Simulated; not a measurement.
# CsPbBr3: biaxial against axial strain, part 2 of 3

This session takes CsPbBr3 and sets out to map the energy over biaxial and axial strain.

DFT PBE, scalar-relativistic, plane waves, PAW.

### Step 10. p = 0.050, q = 0.000

Input file input.yaml:

```yaml
crystal:
  lattice:
    - [6.1635, 0.0, 0.0]
    - [0.0, 6.1635, 0.0]
    - [0.0, 0.0, 5.87]
  atoms:
    - { symbol: Cs, position: [0.0, 0.0, 0.0] }
    - { symbol: Pb, position: [0.5, 0.5, 0.5] }
    - { symbol: Br, position: [0.0, 0.5, 0.5] }
    - { symbol: Br, position: [0.5, 0.0, 0.5] }
    - { symbol: Br, position: [0.5, 0.5, 0.0] }
basis:
  ecutwfc: 420
kpoints:
  mp_grid: { grid: [6, 6, 6] }
hamiltonian:
  xc: pbe
scf:
  occupations: { method: gaussian, width: 0.05 }
output:
  forces: true
  stress: true
  eigenvalues: true
  write_density: true
  write_potential: true
  elf: true
  volumetric_format: npy
```

Command:

```bash
$ dft run input.yaml --threads 1 --pin off --max-ram 2560MiB --backend cpu --events-out ev --progress --plain --runs-dir out
```

Log (excerpt; [...] marks lines left out):

```text
Warning: RAYON_NUM_THREADS=1 ignored (pool sized by the plan → 1); use --threads N
[...]
Pseudopotentials: kind: paw
Pseudopotential: Cs, paw, valence charge 9, recommended cutoff 420 eV (normal), Cs.paw
Pseudopotential: Pb, paw, valence charge 14, recommended cutoff 420 eV (normal), Pb.paw
Pseudopotential: Br, paw, valence charge 7, recommended cutoff 420 eV (normal), Br.paw
Functional definition: PBE
[...]
Crystal: 5 atoms, lattice volume = 222.994 Å³
[...]
  atom   2  Pb     0.00000000     0.00000000     0.00000000
  atom   3  Br     0.00000000     0.00000000     0.00000000
  atom   4  Br    -0.00000000    -0.00000000     0.00000000
  atom   5  Br     0.00000000     0.00000000     0.00000000
[...]
--- Stress (GPa, compression-positive) ---
       -0.984630       0.000000       0.000000
        0.000000      -0.984630       0.000000
        0.000000       0.000000       0.683517
  P = ⅓ Tr σ = -0.4286 GPa (-4.286 kbar)
--- Band table (eV; the first three rows and the last of 40) ---
[... band rows left out ...]
[...]
```

Run time: 18 s. Hardware: 1 thread of Arm Neoverse V1, shared host; peak memory 0.52 GiB.

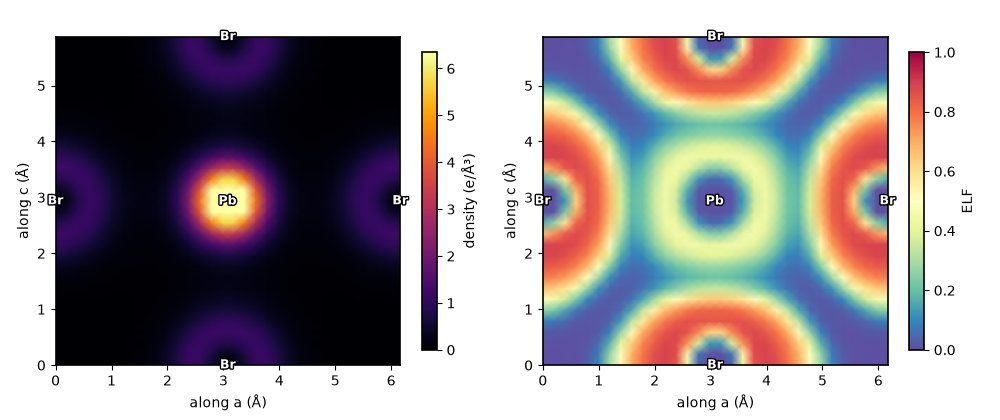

Density (left) and ELF (right) in a lattice plane of the grid's cell (edges 6.16 and 5.87 Å, at 0.500 of the third edge), which holds Pb and Br. Only atoms in the plane are labelled; the density scale stops at 6.35 e/Å³. Both are smooth fields of the valence electrons: close to the nuclei they are not physical.

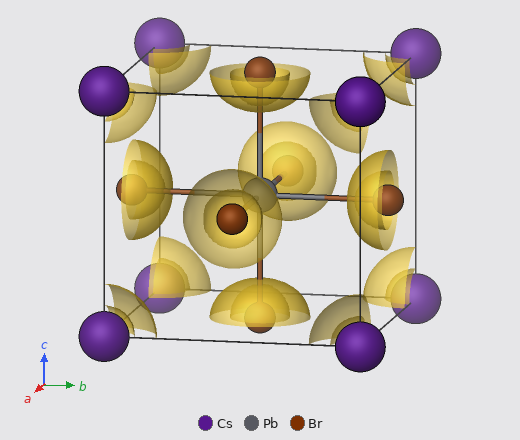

Surface of ELF = 0.84, drawn in one cell.

The highest ELF values outside the cores: 0.90 in the shell around Br, 0.9 Å from Br.

### Step 11. At p = 0.050, q = 0.050

input.yaml: that of step 10 with these lines changed.

```diff
@@ -4,3 +4,3 @@
     - [0.0, 6.1635, 0.0]
-    - [0.0, 0.0, 5.87]
+    - [0.0, 0.0, 6.1635]
   atoms:
@@ -23,5 +23 @@
   eigenvalues: true
-  write_density: true
-  write_potential: true
-  elf: true
-  volumetric_format: npy
```

Command:

```bash
$ dft run input.yaml --threads 1 --pin off --max-ram 2560MiB --backend cpu --events-out ev --progress --plain --runs-dir out
```

Log (excerpt; [...] marks lines left out):

```text
[...]
SCF converged after 6 iterations
Free energy (F): -25933.202729 eV
[...]
E sigma→0 (E₀):  -25933.202729 eV
Fermi energy:    2.957795 eV
[...]
--- Forces (eV/Å), atoms counted from 1 ---
  atom   1  Cs    -0.00000000     0.00000000    -0.00000000
  atom   2  Pb     0.00000000     0.00000000     0.00000000
  atom   3  Br     0.00000000    -0.00000000     0.00000000
  atom   4  Br     0.00000000    -0.00000000     0.00000000
  atom   5  Br    -0.00000000     0.00000000     0.00000000
[...]
--- Stress (GPa, compression-positive) ---
       -1.218523       0.000000      -0.000000
        0.000000      -1.218523       0.000000
        0.000000       0.000000      -1.218523
  P = ⅓ Tr σ = -1.2185 GPa (-12.185 kbar)
--- Band table (eV; the first three rows and the last of 20) ---
[... band rows left out ...]
[...]
```

Wall time 7.5 s (1 thread of Arm Neoverse V1, shared host); peak memory 0.47 GiB.

### Step 12. Point p = -0.050, q = -0.025

input.yaml: that of step 11 with these lines changed.

```diff
@@ -2,5 +2,5 @@
   lattice:
-    - [6.1635, 0.0, 0.0]
-    - [0.0, 6.1635, 0.0]
-    - [0.0, 0.0, 6.1635]
+    - [5.5765, 0.0, 0.0]
+    - [0.0, 5.5765, 0.0]
+    - [0.0, 0.0, 5.72325]
   atoms:
```

Command:

```bash
$ dft run input.yaml --threads 1 --pin off --max-ram 2560MiB --backend cpu --events-out ev --progress --plain --runs-dir out
```

Log (excerpt; [...] marks lines left out):

```text
[...]
SCF converged after 6 iterations
Free energy (F): -25932.687633 eV
[...]
E sigma→0 (E₀):  -25932.687633 eV
Fermi energy:    6.247854 eV
[...]
--- Forces (eV/Å), atoms counted from 1 ---
  atom   1  Cs    -0.00000000     0.00000000     0.00000000
  atom   2  Pb     0.00000000    -0.00000000     0.00000000
  atom   3  Br     0.00000000     0.00000000     0.00000000
  atom   4  Br    -0.00000000    -0.00000000     0.00000000
  atom   5  Br     0.00000000     0.00000000     0.00000000
[...]
--- Stress (GPa, compression-positive) ---
        6.449427       0.000000       0.000000
        0.000000       6.449427       0.000000
        0.000000       0.000000       4.398455
  P = ⅓ Tr σ = 5.7658 GPa (57.658 kbar)
--- Band table (eV; the first three rows and the last of 40) ---
[... band rows left out ...]
[...]
```

It took 11 s on 1 thread of Arm Neoverse V1, shared host; peak memory 0.48 GiB.

### Step 13. At p = -0.050, q = 0.025

input.yaml: that of step 12 with these lines changed.

```diff
@@ -4,3 +4,3 @@
     - [0.0, 5.5765, 0.0]
-    - [0.0, 0.0, 5.72325]
+    - [0.0, 0.0, 6.01675]
   atoms:
```

Command:

```bash
$ dft run input.yaml --threads 1 --pin off --max-ram 2560MiB --backend cpu --events-out ev --progress --plain --runs-dir out
```

Log (excerpt; [...] marks lines left out):

```text
[...]
SCF converged after 6 iterations
Free energy (F): -25932.834469 eV
[...]
E sigma→0 (E₀):  -25932.834469 eV
Fermi energy:    5.489426 eV
[...]
--- Forces (eV/Å), atoms counted from 1 ---
  atom   1  Cs    -0.00000000    -0.00000000     0.00000000
  atom   2  Pb     0.00000000     0.00000000     0.00000000
  atom   3  Br     0.00000000    -0.00000000     0.00000000
  atom   4  Br    -0.00000000    -0.00000000     0.00000000
  atom   5  Br     0.00000000     0.00000000     0.00000000
[...]
--- Stress (GPa, compression-positive) ---
        5.701858       0.000000       0.000000
        0.000000       5.701858       0.000000
        0.000000       0.000000       1.064291
  P = ⅓ Tr σ = 4.1560 GPa (41.560 kbar)
--- Band table (eV; the first three rows and the last of 40) ---
[... band rows left out ...]
[...]
```

Wall time 11 s (1 thread of Arm Neoverse V1, shared host); peak memory 0.49 GiB.

### Step 14. At p = -0.025, q = -0.050

input.yaml: that of step 13 with these lines changed.

```diff
@@ -2,5 +2,5 @@
   lattice:
-    - [5.5765, 0.0, 0.0]
-    - [0.0, 5.5765, 0.0]
-    - [0.0, 0.0, 6.01675]
+    - [5.72325, 0.0, 0.0]
+    - [0.0, 5.72325, 0.0]
+    - [0.0, 0.0, 5.5765]
   atoms:
@@ -23 +23,5 @@
   eigenvalues: true
+  write_density: true
+  write_potential: true
+  elf: true
+  volumetric_format: npy
```

Command:

```bash
$ dft run input.yaml --threads 1 --pin off --max-ram 2560MiB --backend cpu --events-out ev --progress --plain --runs-dir out
```

Log (excerpt; [...] marks lines left out):

```text
Warning: RAYON_NUM_THREADS=1 ignored (pool sized by the plan → 1); use --threads N
[...]
[... 5 set-up lines as earlier in the session ...]
[...]
Crystal: 5 atoms, lattice volume = 182.662 Å³
[...]
  atom   2  Pb     0.00000000     0.00000000     0.00000000
  atom   3  Br     0.00000000     0.00000000     0.00000000
  atom   4  Br     0.00000000     0.00000000     0.00000000
  atom   5  Br     0.00000000     0.00000000     0.00000000
[...]
--- Stress (GPa, compression-positive) ---
        4.049359       0.000000       0.000000
        0.000000       4.049359       0.000000
        0.000000       0.000000       6.032582
  P = ⅓ Tr σ = 4.7104 GPa (47.104 kbar)
--- Band table (eV; the first three rows and the last of 40) ---
[... band rows left out ...]
[...]
```

Run time: 16 s. Hardware: 1 thread of Arm Neoverse V1, shared host; peak memory 0.48 GiB.

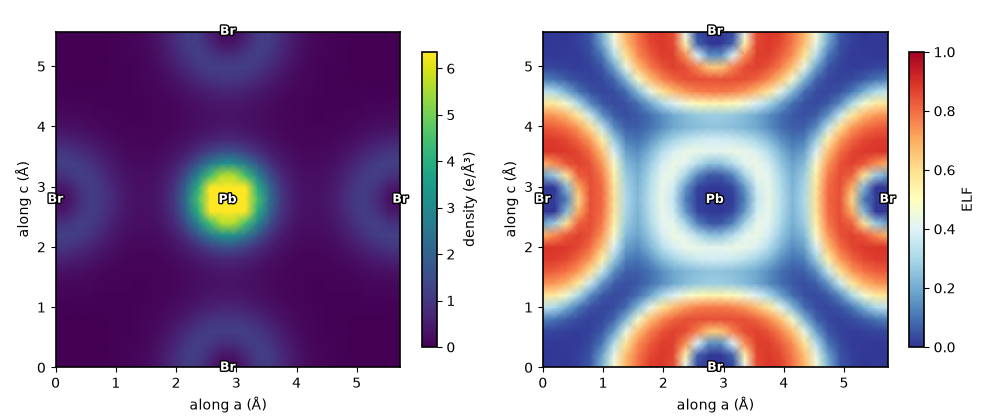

Density (left) and ELF (right) in a lattice plane of the grid's cell (edges 5.72 and 5.58 Å, at 0.500 of the third edge), which holds Pb and Br. Only atoms in the plane are labelled; the density scale stops at 6.36 e/Å³. Both are smooth fields of the valence electrons: close to the nuclei they are not physical.

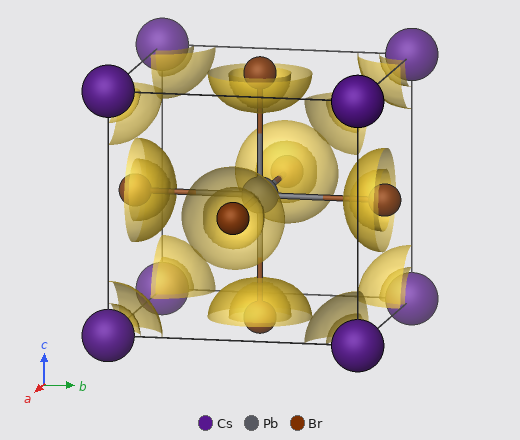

Surface of ELF = 0.84, drawn in one cell.

Outside the cores ELF peaks at 0.90 in the shell around Br, 0.9 Å from Br.

### Step 15. p = -0.025, q = 0.000

input.yaml: that of step 14 with these lines changed.

```diff
@@ -4,3 +4,3 @@
     - [0.0, 5.72325, 0.0]
-    - [0.0, 0.0, 5.5765]
+    - [0.0, 0.0, 5.87]
   atoms:
@@ -23,5 +23 @@
   eigenvalues: true
-  write_density: true
-  write_potential: true
-  elf: true
-  volumetric_format: npy
```

Command:

```bash
$ dft run input.yaml --threads 1 --pin off --max-ram 2560MiB --backend cpu --events-out ev --progress --plain --runs-dir out
```

Log (excerpt; [...] marks lines left out):

```text
[...]
SCF converged after 6 iterations
Free energy (F): -25933.067784 eV
[...]
E sigma→0 (E₀):  -25933.067784 eV
Fermi energy:    5.198572 eV
[...]
--- Forces (eV/Å), atoms counted from 1 ---
  atom   1  Cs    -0.00000000     0.00000000     0.00000000
  atom   2  Pb     0.00000000    -0.00000000    -0.00000000
  atom   3  Br     0.00000000     0.00000000     0.00000000
  atom   4  Br     0.00000000    -0.00000000    -0.00000000
  atom   5  Br    -0.00000000    -0.00000000    -0.00000000
[...]
--- Stress (GPa, compression-positive) ---
        3.407019       0.000000       0.000000
        0.000000       3.407019       0.000000
        0.000000       0.000000       1.942021
  P = ⅓ Tr σ = 2.9187 GPa (29.187 kbar)
--- Band table (eV; the first three rows and the last of 40) ---
[... band rows left out ...]
[...]
```

It took 12 s on 1 thread of Arm Neoverse V1, shared host; peak memory 0.48 GiB.

### Step 16. p = -0.025, q = 0.050

input.yaml: that of step 15 with these lines changed.

```diff
@@ -4,3 +4,3 @@
     - [0.0, 5.72325, 0.0]
-    - [0.0, 0.0, 5.87]
+    - [0.0, 0.0, 6.1635]
   atoms:
```

Command:

```bash
$ dft run input.yaml --threads 1 --pin off --max-ram 2560MiB --backend cpu --events-out ev --progress --plain --runs-dir out
```

Log (excerpt; [...] marks lines left out):

```text
[...]
SCF converged after 6 iterations
Free energy (F): -25933.107573 eV
[...]
E sigma→0 (E₀):  -25933.107573 eV
Fermi energy:    4.523932 eV
[...]
--- Forces (eV/Å), atoms counted from 1 ---
  atom   1  Cs    -0.00000000     0.00000000     0.00000000
  atom   2  Pb     0.00000000     0.00000000     0.00000000
  atom   3  Br     0.00000000     0.00000000     0.00000000
  atom   4  Br    -0.00000000    -0.00000000     0.00000000
  atom   5  Br     0.00000000     0.00000000     0.00000000
[...]
--- Stress (GPa, compression-positive) ---
        2.877857       0.000000       0.000000
        0.000000       2.877857       0.000000
        0.000000       0.000000      -0.388164
  P = ⅓ Tr σ = 1.7892 GPa (17.892 kbar)
--- Band table (eV; the first three rows and the last of 40) ---
[... band rows left out ...]
[...]
```

Wall time 11 s (1 thread of Arm Neoverse V1, shared host); peak memory 0.5 GiB.

### Step 17. p = 0.000, q = -0.025

input.yaml: that of step 16 with these lines changed.

```diff
@@ -2,5 +2,5 @@
   lattice:
-    - [5.72325, 0.0, 0.0]
-    - [0.0, 5.72325, 0.0]
-    - [0.0, 0.0, 6.1635]
+    - [5.87, 0.0, 0.0]
+    - [0.0, 5.87, 0.0]
+    - [0.0, 0.0, 5.72325]
   atoms:
```

Command:

```bash
$ dft run input.yaml --threads 1 --pin off --max-ram 2560MiB --backend cpu --events-out ev --progress --plain --runs-dir out
```

Log (excerpt; [...] marks lines left out):

```text
Warning: RAYON_NUM_THREADS=1 ignored (pool sized by the plan → 1); use --threads N
[...]
[... 5 set-up lines as earlier in the session ...]
[...]
Crystal: 5 atoms, lattice volume = 197.205 Å³
[...]
  atom   2  Pb     0.00000000    -0.00000000    -0.00000000
  atom   3  Br    -0.00000000     0.00000000     0.00000000
  atom   4  Br    -0.00000000    -0.00000000    -0.00000000
  atom   5  Br     0.00000000    -0.00000000     0.00000000
[...]
--- Stress (GPa, compression-positive) ---
        1.694092       0.000000       0.000000
        0.000000       1.694092       0.000000
        0.000000       0.000000       3.113741
  P = ⅓ Tr σ = 2.1673 GPa (21.673 kbar)
--- Band table (eV; the first three rows and the last of 40) ---
[... band rows left out ...]
[...]
```

Run time: 12 s. Hardware: 1 thread of Arm Neoverse V1, shared host; peak memory 0.49 GiB.

### Step 18. p = 0.000, q = 0.025

input.yaml: that of step 17 with these lines changed.

```diff
@@ -4,3 +4,3 @@
     - [0.0, 5.87, 0.0]
-    - [0.0, 0.0, 5.72325]
+    - [0.0, 0.0, 6.01675]
   atoms:
```

Command:

```bash
$ dft run input.yaml --threads 1 --pin off --max-ram 2560MiB --backend cpu --events-out ev --progress --plain --runs-dir out
```

Log (excerpt; [...] marks lines left out):

```text
[...]
SCF converged after 6 iterations
Free energy (F): -25933.241347 eV
[...]
E sigma→0 (E₀):  -25933.241347 eV
Fermi energy:    4.262848 eV
[...]
--- Forces (eV/Å), atoms counted from 1 ---
  atom   1  Cs    -0.00000000    -0.00000000     0.00000000
  atom   2  Pb    -0.00000000    -0.00000000     0.00000000
  atom   3  Br     0.00000000     0.00000000     0.00000000
  atom   4  Br    -0.00000000    -0.00000000     0.00000000
  atom   5  Br     0.00000000     0.00000000     0.00000000
[...]
--- Stress (GPa, compression-positive) ---
        1.243109       0.000000       0.000000
        0.000000       1.243109       0.000000
        0.000000       0.000000       0.210839
  P = ⅓ Tr σ = 0.8990 GPa (8.990 kbar)
--- Band table (eV; the first three rows and the last of 40) ---
[... band rows left out ...]
[...]
```

Run time: 12 s. Hardware: 1 thread of Arm Neoverse V1, shared host; peak memory 0.51 GiB.

### Step 19. p = 0.025, q = -0.050

input.yaml: that of step 18 with these lines changed.

```diff
@@ -2,5 +2,5 @@
   lattice:
-    - [5.87, 0.0, 0.0]
-    - [0.0, 5.87, 0.0]
-    - [0.0, 0.0, 6.01675]
+    - [6.01675, 0.0, 0.0]
+    - [0.0, 6.01675, 0.0]
+    - [0.0, 0.0, 5.5765]
   atoms:
```

Command:

```bash
$ dft run input.yaml --threads 1 --pin off --max-ram 2560MiB --backend cpu --events-out ev --progress --plain --runs-dir out
```

Log (excerpt; [...] marks lines left out):

```text
[...]
SCF converged after 6 iterations
Free energy (F): -25933.083562 eV
[...]
E sigma→0 (E₀):  -25933.083562 eV
Fermi energy:    4.599624 eV
[...]
--- Forces (eV/Å), atoms counted from 1 ---
  atom   1  Cs    -0.00000000     0.00000000     0.00000000
  atom   2  Pb     0.00000000     0.00000000     0.00000000
  atom   3  Br     0.00000000    -0.00000000     0.00000000
  atom   4  Br    -0.00000000     0.00000000     0.00000000
  atom   5  Br     0.00000000     0.00000000     0.00000000
[...]
--- Stress (GPa, compression-positive) ---
        0.422132       0.000000       0.000000
        0.000000       0.422132       0.000000
        0.000000       0.000000       4.643638
  P = ⅓ Tr σ = 1.8293 GPa (18.293 kbar)
--- Band table (eV; the first three rows and the last of 40) ---
[... band rows left out ...]
[...]
```

Wall time 13 s (1 thread of Arm Neoverse V1, shared host); peak memory 0.51 GiB.

### Step 20. At p = 0.025, q = 0.000

input.yaml: that of step 19 with these lines changed.

```diff
@@ -4,3 +4,3 @@
     - [0.0, 6.01675, 0.0]
-    - [0.0, 0.0, 5.5765]
+    - [0.0, 0.0, 5.87]
   atoms:
```

Command:

```bash
$ dft run input.yaml --threads 1 --pin off --max-ram 2560MiB --backend cpu --events-out ev --progress --plain --runs-dir out
```

Log (excerpt; [...] marks lines left out):

```text
[...]
SCF converged after 6 iterations
Free energy (F): -25933.261103 eV
[...]
E sigma→0 (E₀):  -25933.261103 eV
Fermi energy:    3.997561 eV
[...]
--- Forces (eV/Å), atoms counted from 1 ---
  atom   1  Cs     0.00000000     0.00000000     0.00000000
  atom   2  Pb     0.00000000    -0.00000000    -0.00000000
  atom   3  Br    -0.00000000     0.00000000     0.00000000
  atom   4  Br    -0.00000000    -0.00000000    -0.00000000
  atom   5  Br     0.00000000    -0.00000000     0.00000000
[...]
--- Stress (GPa, compression-positive) ---
        0.036950       0.000000       0.000000
        0.000000       0.036950       0.000000
        0.000000       0.000000       1.039778
  P = ⅓ Tr σ = 0.3712 GPa (3.712 kbar)
--- Band table (eV; the first three rows and the last of 40) ---
[... band rows left out ...]
[...]
```

Wall time 12 s (1 thread of Arm Neoverse V1, shared host); peak memory 0.52 GiB.

### Step 21. Point p = 0.025, q = 0.050

input.yaml: that of step 20 with these lines changed.

```diff
@@ -4,3 +4,3 @@
     - [0.0, 6.01675, 0.0]
-    - [0.0, 0.0, 5.87]
+    - [0.0, 0.0, 6.1635]
   atoms:
```

Command:

```bash
$ dft run input.yaml --threads 1 --pin off --max-ram 2560MiB --backend cpu --events-out ev --progress --plain --runs-dir out
```

Log (excerpt; [...] marks lines left out):

```text
[...]
SCF converged after 6 iterations
Free energy (F): -25933.256060 eV
[...]
E sigma→0 (E₀):  -25933.256060 eV
Fermi energy:    3.429213 eV
[...]
--- Forces (eV/Å), atoms counted from 1 ---
  atom   1  Cs    -0.00000000     0.00000000     0.00000000
  atom   2  Pb     0.00000000    -0.00000000    -0.00000000
  atom   3  Br     0.00000000     0.00000000     0.00000000
  atom   4  Br     0.00000000    -0.00000000    -0.00000000
  atom   5  Br    -0.00000000    -0.00000000    -0.00000000
[...]
--- Stress (GPa, compression-positive) ---
       -0.274354       0.000000       0.000000
        0.000000      -0.274354       0.000000
        0.000000       0.000000      -0.988439
  P = ⅓ Tr σ = -0.5124 GPa (-5.124 kbar)
--- Band table (eV; the first three rows and the last of 40) ---
[... band rows left out ...]
[...]
```

Run time: 13 s. Hardware: 1 thread of Arm Neoverse V1, shared host; peak memory 0.54 GiB.

### Step 22. p = 0.050, q = -0.025

input.yaml: that of step 21 with these lines changed.

```diff
@@ -2,5 +2,5 @@
   lattice:
-    - [6.01675, 0.0, 0.0]
-    - [0.0, 6.01675, 0.0]
-    - [0.0, 0.0, 6.1635]
+    - [6.1635, 0.0, 0.0]
+    - [0.0, 6.1635, 0.0]
+    - [0.0, 0.0, 5.72325]
   atoms:
```

Command:

```bash
$ dft run input.yaml --threads 1 --pin off --max-ram 2560MiB --backend cpu --events-out ev --progress --plain --runs-dir out
```

Log (excerpt; [...] marks lines left out):

```text
[...]
SCF converged after 6 iterations
Free energy (F): -25933.180005 eV
[...]
E sigma→0 (E₀):  -25933.180005 eV
Fermi energy:    3.725218 eV
[...]
--- Forces (eV/Å), atoms counted from 1 ---
  atom   1  Cs     0.00000000     0.00000000     0.00000000
  atom   2  Pb    -0.00000000    -0.00000000     0.00000000
  atom   3  Br     0.00000000    -0.00000000     0.00000000
  atom   4  Br    -0.00000000     0.00000000     0.00000000
  atom   5  Br     0.00000000     0.00000000     0.00000000
[...]
--- Stress (GPa, compression-positive) ---
       -0.846674       0.000000       0.000000
        0.000000      -0.846674       0.000000
        0.000000       0.000000       2.148279
  P = ⅓ Tr σ = 0.1516 GPa (1.516 kbar)
--- Band table (eV; the first three rows and the last of 40) ---
[... band rows left out ...]
[...]
```

Run time: 13 s. Hardware: 1 thread of Arm Neoverse V1, shared host; peak memory 0.52 GiB.

### Step 23. p = 0.050, q = 0.025

input.yaml: that of step 22 with these lines changed.

```diff
@@ -4,3 +4,3 @@
     - [0.0, 6.1635, 0.0]
-    - [0.0, 0.0, 5.72325]
+    - [0.0, 0.0, 6.01675]
   atoms:
```

Command:

```bash
$ dft run input.yaml --threads 1 --pin off --max-ram 2560MiB --backend cpu --events-out ev --progress --plain --runs-dir out
```

Log (excerpt; [...] marks lines left out):

```text
[...]
SCF converged after 6 iterations
Free energy (F): -25933.231840 eV
[...]
E sigma→0 (E₀):  -25933.231840 eV
Fermi energy:    3.191587 eV
[...]
--- Forces (eV/Å), atoms counted from 1 ---
  atom   1  Cs     0.00000000    -0.00000000     0.00000000
  atom   2  Pb     0.00000000     0.00000000     0.00000000
  atom   3  Br    -0.00000000     0.00000000     0.00000000
  atom   4  Br     0.00000000    -0.00000000     0.00000000
  atom   5  Br    -0.00000000     0.00000000     0.00000000
[...]
--- Stress (GPa, compression-positive) ---
       -1.108067       0.000000       0.000000
        0.000000      -1.108067       0.000000
        0.000000       0.000000      -0.412211
  P = ⅓ Tr σ = -0.8761 GPa (-8.761 kbar)
--- Band table (eV; the first three rows and the last of 40) ---
[... band rows left out ...]
[...]
```

It took 14 s on 1 thread of Arm Neoverse V1, shared host; peak memory 0.54 GiB.

### Step 24. At p = -0.025, q = -0.025

input.yaml: that of step 23 with these lines changed.

```diff
@@ -2,5 +2,5 @@
   lattice:
-    - [6.1635, 0.0, 0.0]
-    - [0.0, 6.1635, 0.0]
-    - [0.0, 0.0, 6.01675]
+    - [5.72325, 0.0, 0.0]
+    - [0.0, 5.72325, 0.0]
+    - [0.0, 0.0, 5.72325]
   atoms:
```

Command:

```bash
$ dft run input.yaml --threads 1 --pin off --max-ram 2560MiB --backend cpu --events-out ev --progress --plain --runs-dir out
```

Log (excerpt; [...] marks lines left out):

```text
Warning: RAYON_NUM_THREADS=1 ignored (pool sized by the plan → 1); use --threads N
[...]
[... 5 set-up lines as earlier in the session ...]
[...]
Crystal: 5 atoms, lattice volume = 187.468 Å³
[...]
  atom   2  Pb     0.00000000    -0.00000000     0.00000000
  atom   3  Br     0.00000000    -0.00000000    -0.00000000
  atom   4  Br     0.00000000    -0.00000000    -0.00000000
  atom   5  Br     0.00000000     0.00000000     0.00000000
[...]
--- Stress (GPa, compression-positive) ---
        3.712165      -0.000000       0.000000
        0.000000       3.712165       0.000000
        0.000000       0.000000       3.712165
  P = ⅓ Tr σ = 3.7122 GPa (37.122 kbar)
--- Band table (eV; the first three rows and the last of 20) ---
[... band rows left out ...]
[...]
```

It took 6.5 s on 1 thread of Arm Neoverse V1, shared host; peak memory 0.43 GiB.

[end of part 2 of 3]
